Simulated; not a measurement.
# Nb₂CS₂ monolayer: projected density of states

Nb₂CS₂ monolayer, a = 3.274 Å in the plane. An LDA calculation by the program (a plane-wave cutoff of 420 eV and 12 × 12 × 1 k-points). The curves are smoothed (Gaussian, σ = 0.14 eV). Zero is the Fermi level.

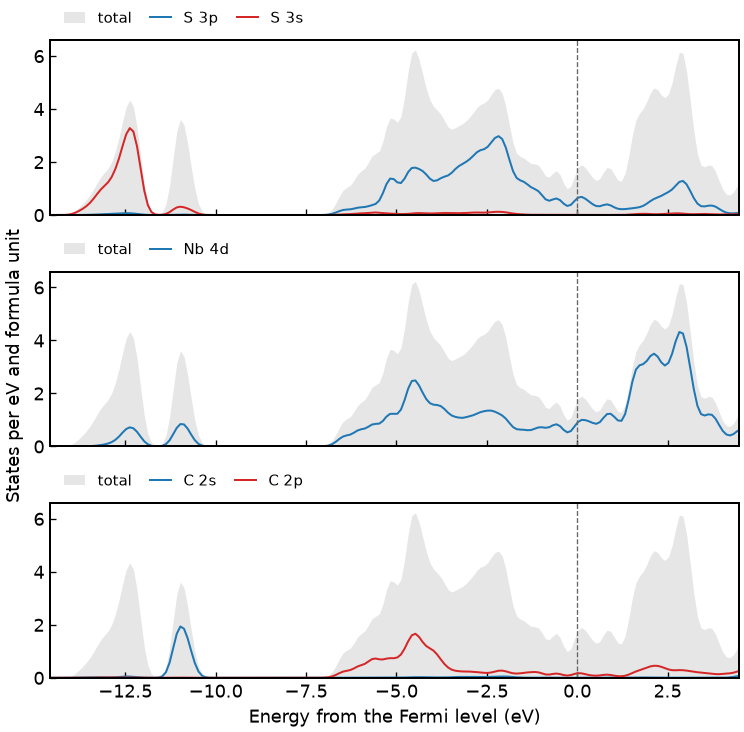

At the Fermi level lie 1.7 states per eV and formula unit, a mix of Nb 4d (52 %) and S 3p (36 %). That is read off the smoothed curve; the run's unsmoothed value, 2.3, hangs more on the mesh. From the Fermi level filled states run without a break down to −6.9 eV; the lowest 1 eV of this range is a mix of Nb 4d (39 %), C 2p (27 %) and S 3p (19 %).

Run time: 10 s on 2 threads of Arm Neoverse V1, shared host (SCF, states at listed k-points, fields at the nuclei and DOS, LDA, Nb2CS2, 5 atoms, k-mesh 12×12×1, cutoff 420 eV).
